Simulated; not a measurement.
## WS2: single-point calculation

The run: single-point calculation of WS2 (R3m, 9 atoms in the cell). Method and program: DFT r2SCAN, scalar-relativistic, plane waves, PAW, no spin polarisation.

The structure derives from an entry of the Crystallography Open Database. It belongs to a series of runs on one base structure; here: the crystal above the cut slid by 0.3333 of the vector 1 a1 + 1 a2 (5.470 Å). Figures and captions count atoms from 1; the log counts them from 0 in places.

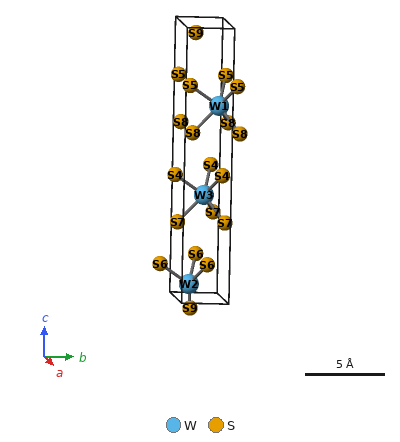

Figure 1. The structure as given in the input (ball-and-stick view of the cell of the calculation, seen slightly off an axis; bonded neighbours outside the cell are drawn too; atoms are numbered from 1 in the order of the input). An atom can appear more than once, as a periodic image.

## Input
```yaml
crystal:
  lattice:
    - [-1.5790003843, -2.7349088907, 0.0]
    - [1.5790003843, -2.7349088907, 0.0]
    - [0.0, -1.8230902666, 18.48999]
  atoms:
    - { symbol: W, position: [-0.23647635, -0.23647635, 0.7095] }
    - { symbol: W, position: [0.3190569833, 0.3190569833, 0.0428333333] }
    - { symbol: W, position: [0.5412903167, 0.5412903167, 0.3761666667] }
    - { symbol: S, position: [0.84674866, 0.84674866, 0.4598] }
    - { symbol: S, position: [0.0689819933, 0.0689819933, 0.7931333333] }
    - { symbol: S, position: [0.6245153267, 0.6245153267, 0.1264666667] }
    - { symbol: S, position: [0.90317635, 0.90317635, 0.2905] }
    - { symbol: S, position: [0.1254096833, 0.1254096833, 0.6238333333] }
    - { symbol: S, position: [0.3476430167, 0.3476430167, 0.9571666667] }
basis:
  ecutwfc: 500
kpoints:
  mp_grid: { grid: [10, 10, 2] }
hamiltonian:
  xc: r2scan
scf:
  occupations: { method: gaussian, width: 0.05 }
output:
  forces: true
  stress: true
  eigenvalues: true
  write_density: true
  write_potential: true
  elf: true
  volumetric_format: npy
```

Launched with:
```bash
dft run input.yaml --threads 2 --pin off --max-ram 5120MiB --backend cpu --events-out ev --progress --plain --runs-dir out
```

## Log
```
Engine: dft, x86_64-unknown-linux-gnu
Pseudopotentials: kind: paw
Pseudopotential: W, paw, valence charge 14, recommended cutoff 500 eV (meta_gga), W.paw
Pseudopotential: S, paw, valence charge 6, recommended cutoff 500 eV (meta_gga), S.paw
Functional definition: r2SCAN
  parameter k0 = 0.174
  parameter k1 = 0.065
  parameter a1 = 4.9479
  exchange = r2scan_x(k0 = k0, k1 = k1, a1 = a1)
  correlation = r2scan_c
Crystal: 9 atoms, lattice volume = 159.695 Å³
Basis set: ecut = 500 eV, 4021 PW (Γ), exchange–correlation on 96×96×576 points (64 copies of the dense FFT grid, shifted against one another)
Bands: 48, of which v1, the nominal top of the filled ones, is band 39 counted from 1 (38 counted from 0)
Symmetry: 2 space group operations
Space group: Cm (ITA 8), of the structure as read, at distance tolerance 5.4e-5 Å
k-points: 62 of 200 (time reversal used)
Non-local potential: W, projectors of the file, l = 0: 3, l = 1: 2, l = 2: 2, l = 3: 1
Non-local potential: S, projectors of the file, l = 0: 2, l = 1: 2, l = 2: 2
PAW form: soft (Blöchl's): semilocal exchange-correlation on the pseudo side does not see the compensation charge
PAW frozen core: W, regenerated for the run's functional (the file was generated under x = pbe(κ = 0.804, μ = 0.2195149727645171), c = pbe(β = 0.06672455060314922))
PAW frozen core: S, regenerated for the run's functional (the file was generated under x = pbe(κ = 0.804, μ = 0.2195149727645171), c = pbe(β = 0.06672455060314922))
PAW one-centre angular grid: W, 590 points (default); XC on 160 Gauss nodes
PAW one-centre angular grid: S, 302 points (default); XC on 160 Gauss nodes
Initial density: superposition of atomic densities (neutral atoms: chi_scale 0, normalization atom), corrected by the library's trained network
Initial wavefunctions: pseudopotential atomic-orbital guess
Functional: x = r2scan, c = r2scan; τ floored in thin density (d = 2e-4 eV/Å³)
SCF iter   1: F=—  HF=-36623.020856 eV  |F-HF|=—  |Δ(HF+E_count)|=         —  Δρ=2.33e-2  dr2=1.48e1  dr2_τ=7.56e-1  ethr=1.77e-3  ⟨swp⟩=7.6  Hψ=14276  notcnv=0
preconditioner: auto → LDOS  [insulator: Δε(μ)=0.102 eV  Ē_g=8.708 eV  σ=0.050 eV  W_gap=0.85  n_scr=38 (ndim 8)  ℏωp=21.6 eV  f_vac=0.017  D(μ)=1.12/eV (n_scr^D=6)  ε∞_Penn≈7.1  β→1.0]
SCF iter   2: F=—  HF=-36628.769859 eV  |F-HF|=—  |Δ(HF+E_count)|=    5.75e0  Δρ=5.97e-2  dr2=6.23e1  dr2_τ=6.85e-1  ethr=1.77e-3  ⟨swp⟩=5.9  Hψ=8623  notcnv=0  defer=173  recentre
SCF iter   3: F=—  HF=-36622.536400 eV  |F-HF|=—  |Δ(HF+E_count)|=    6.23e0  Δρ=1.34e-2  dr2=1.49e0  dr2_τ=5.97e-2  ethr=1.77e-3  ⟨swp⟩=4.8  Hψ=8152  notcnv=0  defer=152
SCF iter   4: F=—  HF=-36622.376044 eV  |F-HF|=—  |Δ(HF+E_count)|=   1.60e-1  Δρ=5.84e-3  dr2=1.21e-1  dr2_τ=8.53e-3  ethr=1.77e-3  ⟨swp⟩=3.7  Hψ=4836  notcnv=0  defer=136
SCF iter   5: F=—  HF=-36622.363049 eV  |F-HF|=—  |Δ(HF+E_count)|=   1.30e-2  Δρ=3.33e-3  dr2=3.62e-2  dr2_τ=7.50e-4  ethr=1.56e-4  ⟨swp⟩=3.2  Hψ=4910  notcnv=0  defer=136
SCF iter   6: F=—  HF=-36622.366228 eV  |F-HF|=—  |Δ(HF+E_count)|=   3.18e-3  Δρ=2.18e-3  dr2=2.98e-2  dr2_τ=8.79e-4  ethr=4.64e-5  ⟨swp⟩=3.3  Hψ=4498  notcnv=0  defer=144
SCF iter   7: F=—  HF=-36622.365468 eV  |F-HF|=—  |Δ(HF+E_count)|=   7.60e-4  Δρ=1.19e-3  dr2=6.34e-3  dr2_τ=1.36e-4  ethr=3.81e-5  ⟨swp⟩=1.6  Hψ=3464  notcnv=0  defer=144
SCF iter   8: F=—  HF=-36622.365530 eV  |F-HF|=—  |Δ(HF+E_count)|=   6.19e-5  Δρ=5.40e-4  dr2=9.57e-4  dr2_τ=1.62e-5  ethr=8.13e-6  ⟨swp⟩=2.0  Hψ=3336  notcnv=0  defer=144
SCF iter   9: F=—  HF=-36622.365653 eV  |F-HF|=—  |Δ(HF+E_count)|=   1.23e-4  Δρ=1.61e-4  dr2=7.98e-5  dr2_τ=3.71e-6  ethr=1.23e-6  ⟨swp⟩=2.0  Hψ=4075  notcnv=0  defer=144
SCF iter  10: F=—  HF=-36622.365621 eV  |F-HF|=—  |Δ(HF+E_count)|=   3.22e-5  Δρ=5.38e-5  dr2=6.35e-6  dr2_τ=5.33e-7  ethr=1.02e-7  ⟨swp⟩=2.0  Hψ=4223  notcnv=0  defer=137
SCF iter  11: F=—  HF=-36622.365623 eV  |F-HF|=—  |Δ(HF+E_count)|=   1.97e-6  Δρ=2.33e-5  dr2=1.15e-6  dr2_τ=7.03e-8  ethr=8.15e-9  ⟨swp⟩=2.0  Hψ=4332  notcnv=0  defer=137
SCF iter  12: F=—  HF=-36622.365623 eV  |F-HF|=—  |Δ(HF+E_count)|=   3.83e-7  Δρ=1.14e-5  dr2=6.33e-7  dr2_τ=2.35e-8  ethr=1.48e-9  ⟨swp⟩=2.0  Hψ=4151  notcnv=0  defer=137
SCF iter  13: F=—  HF=-36622.365623 eV  |F-HF|=—  |Δ(HF+E_count)|=   5.36e-9  Δρ=6.17e-6  dr2=1.47e-7  dr2_τ=1.27e-8  ethr=8.11e-10  ⟨swp⟩=2.0  Hψ=4000  notcnv=0  defer=137
SCF iter  14: F=-36622.365623 eV  HF=-36622.365623 eV  |F-HF|=6.27e-9  |Δ(HF+E_count)|=  9.60e-10  Δρ=3.02e-6  dr2=2.37e-8  dr2_τ=1.68e-9  ethr=1.28e-10  ⟨swp⟩=18.3  Hψ=22992  notcnv=0
SCF 1 converged in 14 iterations: F = -36622.365623 eV  dr2 = 2.37e-8
  greatest PAW one-centre occupation: 0.999 electrons in one spin orbital (limit 2), on the W atom at site 1 (counted from 0), in its partial waves of l = 1
```

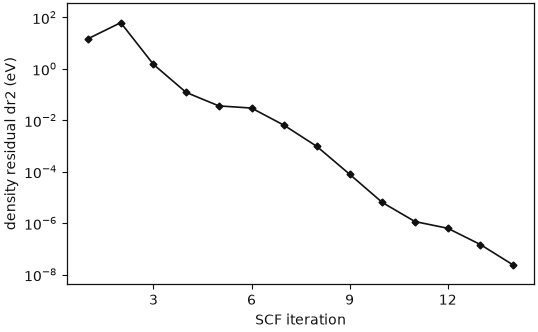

Figure 2. Convergence of the self-consistent field: density residual dr2 against the SCF iteration. The residual comes down, with one marked jump up, by a factor of about 4, at step 2.

```
SCF converged after 14 iterations
Free energy (F): -36622.365623 eV
Harris-Foulkes:  -36622.365623 eV  (|F-HF|=6.27e-9)
Internal energy: -36622.365623 eV  (E = F + TS)
E sigma→0 (E₀):  -36622.365623 eV
Fermi energy:    12.007758 eV
--- Per-component energies (eV) ---
  E_band       = -625.497359
  E_kinetic    = 2034.038835
  E_local      = -5452.900274  (includes V_loc(G=0)·N_el)
  E_nonlocal   = 182.969183
  E_hartree    = 2170.120697
  E_xc         = -1307.960696
  E_vxc        = -1361.232402  (∫ρ·V_xc dr)
  E_paw        = -29441.922975  (= ΣΔE_a)
  E_vpaw       = -436.208463  (= ΣTr[D̂ρ^β])
  E_aug_tail   = -0.000144  (compensation charges beyond the density's cutoff)
  E_vtau       = 67.594156  (kinetic-family band-sum trace: ∫τ·v_τ [+ j·A + Jᵃ·Aᵃ] dr)
  E_ewald      = -4804.287803
  E_core_change = -2.422447  (= ΣΔE_core)
  E_smearing   = -0.000000  (= −TS)
  E_closure    = 0.000000  (closes the sum)
  Σ components = -36622.365623   (vs F -36622.365623, Δ=0.00e0)
--- Forces (eV/Å), atoms counted from 1 ---
  atom   1  W      0.00000000    -0.00000347    -0.62313936
  atom   2  W     -0.00000000     0.00513778    51.59587415
  atom   3  W      0.00000000    -0.00000134    -0.60850499
  atom   4  S     -0.00000000     0.00000388     0.24846075
  atom   5  S     -0.00000000    -0.00000807     0.25109926
  atom   6  S     -0.00000000     0.00049909     1.08601885
  atom   7  S     -0.00000000     0.00000712     0.33849906
  atom   8  S     -0.00000000    -0.00000142     0.35014417
  atom   9  S      0.00000000    -0.00562729   -52.63840615
  max |Σ_I F_I| component: 4.57e-5 eV/Å
--- Stress (GPa, compression-positive) ---
        6.326453      -0.000000      -0.000000
       -0.000000       6.325498       0.009793
       -0.000000       0.009793      87.407235
  P = ⅓ Tr σ = 33.3531 GPa (333.531 kbar)
--- Band table (eV; the first three rows and the last of 62) ---
  k-point 0: bands = ["-65.1371", "-64.8454", "-64.4122", "-30.1236", "-28.7958", "-28.6094", "-28.6094", "-28.5027", "-28.3172", "-28.3172", "-27.7103", "-27.7103", "-4.9277", "-4.6003", "-4.2479", "-3.1910", "-2.8598", "-2.3876", "3.7221", "4.2799", "4.8867", "6.6982", "6.6984", "6.8392", "7.6627", "7.6627", "7.9613", "7.9613", "8.4063", "8.8517", "8.9803", "8.9803", "9.1711", "9.1715", "9.2797", "9.2797", "10.7413", "10.8322", "11.6279", "13.1903", "13.1909", "13.8064", "13.8064", "13.9650", "13.9650", "14.1144", "14.1144", "14.2898"]
  k-point 1: bands = ["-65.1371", "-64.8454", "-64.4122", "-30.1236", "-28.7958", "-28.6094", "-28.6094", "-28.5027", "-28.3172", "-28.3172", "-27.7103", "-27.7103", "-4.9257", "-4.6088", "-4.2363", "-3.2219", "-2.8189", "-2.4031", "3.7523", "4.2330", "4.8856", "6.6982", "6.6984", "6.9847", "7.6627", "7.6627", "7.9503", "7.9613", "7.9613", "8.9803", "8.9803", "9.1710", "9.1715", "9.2797", "9.2797", "9.4563", "10.1196", "11.2864", "11.5192", "13.1904", "13.1909", "13.8063", "13.8063", "13.9651", "13.9651", "14.1136", "14.1136", "14.2906"]
  k-point 2: bands = ["-65.1351", "-64.8434", "-64.4103", "-30.1179", "-28.7888", "-28.6473", "-28.6181", "-28.4957", "-28.3551", "-28.3260", "-27.7467", "-27.7189", "-4.7524", "-4.4253", "-4.0935", "-3.1224", "-2.7927", "-2.3169", "3.9291", "4.4763", "5.0738", "6.3175", "6.5969", "6.8048", "7.2321", "7.5285", "7.8274", "8.0356", "8.1268", "8.2890", "8.7180", "8.7915", "9.0151", "9.2087", "9.3016", "9.4788", "10.6281", "10.9243", "11.4897", "12.8436", "13.1457", "13.6313", "13.7854", "13.7914", "13.9743", "14.1013", "14.1080", "14.1503"]
  k-point 61: bands = ["-65.1161", "-64.8244", "-64.3919", "-30.0639", "-28.9952", "-28.7217", "-28.7029", "-28.7001", "-28.4287", "-28.4079", "-28.0823", "-27.7994", "-2.6529", "-2.3816", "-2.3071", "-2.1809", "-2.0414", "-1.4990", "3.3070", "3.8171", "4.1273", "5.1085", "5.2916", "5.5099", "5.7419", "5.9482", "6.3102", "6.6878", "7.0607", "7.3627", "8.0219", "8.5353", "8.7292", "9.3124", "9.6191", "9.6795", "9.9726", "10.0044", "10.6136", "13.4604", "13.8122", "14.1088", "14.2253", "14.4120", "14.5456", "15.1778", "15.3895", "15.5983"]
```

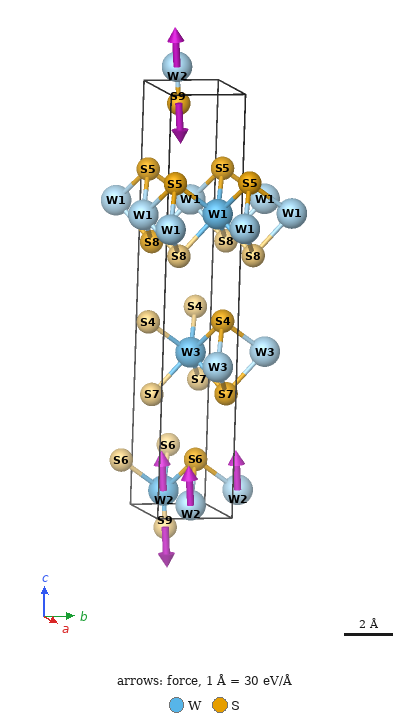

Figure 3. Forces on the atoms as pink arrows (ball-and-stick view of the cell of the calculation, seen slightly off an axis; neighbours outside the cell are drawn fainter; atoms are numbered from 1 in the order of the input); the smallest are left out. The largest act on S9 (52.64 eV/Å); W2 (51.60 eV/Å). The geometry is not a stationary point of this energy.

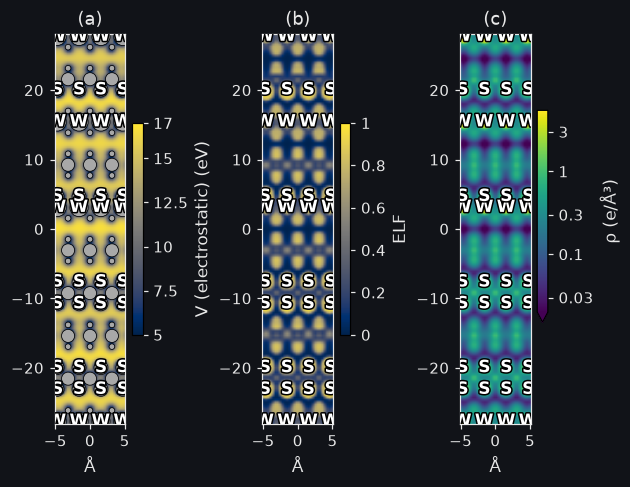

Figure 4. (a) electrostatic potential (local pseudopotential plus Hartree) felt by an electron; (b) ELF; (c) valence electron density on the (100) plane of the conventional cell. Grey discs, where drawn, cover atomic cores. The section cuts through W and S sites. W–S (1.58 Å): ρ at the midpoint is about 3.3 e/Å³; the ELF is about 0.60 at the midpoint. Away from the nuclei the density in this plane falls to 0.01 e/Å³ at its lowest. The strong features right at W lie inside the PAW spheres (semicore, d or f shells) and say nothing about bonding. Outside the cores the potential energy rises away from the atoms and is highest about 2.3 Å from the nearest atoms; outside the discs it spans about 11 eV, and its zero is arbitrary. The fields are those of the smooth PAW valence density.

## Key numbers

```json
{"quantity": "outcome", "value": "converged"}
{"quantity": "space group (tolerance 0.01 Å)", "value": "R3m (160)"}
{"quantity": "electrons treated", "value": "78"}
{"quantity": "free energy", "value": "−36622.3656 eV"}
{"quantity": "Fermi energy", "value": "12.008 eV"}
{"quantity": "gap on the k-point mesh", "value": "0.76 eV"}
{"quantity": "pressure", "value": "33.35 GPa"}
{"quantity": "largest force (length of the vector)", "value": "52.638 eV/Å"}
{"quantity": "hardware", "value": "2 threads of Intel Xeon (Granite Rapids), 32 GiB of memory available, shared host"}
{"quantity": "wall time", "value": "30 s (CPU time 59 s)"}
{"quantity": "peak memory", "value": "0.98 GiB"}
```

## Notes

Spin–orbit coupling is left out, which matters for W.
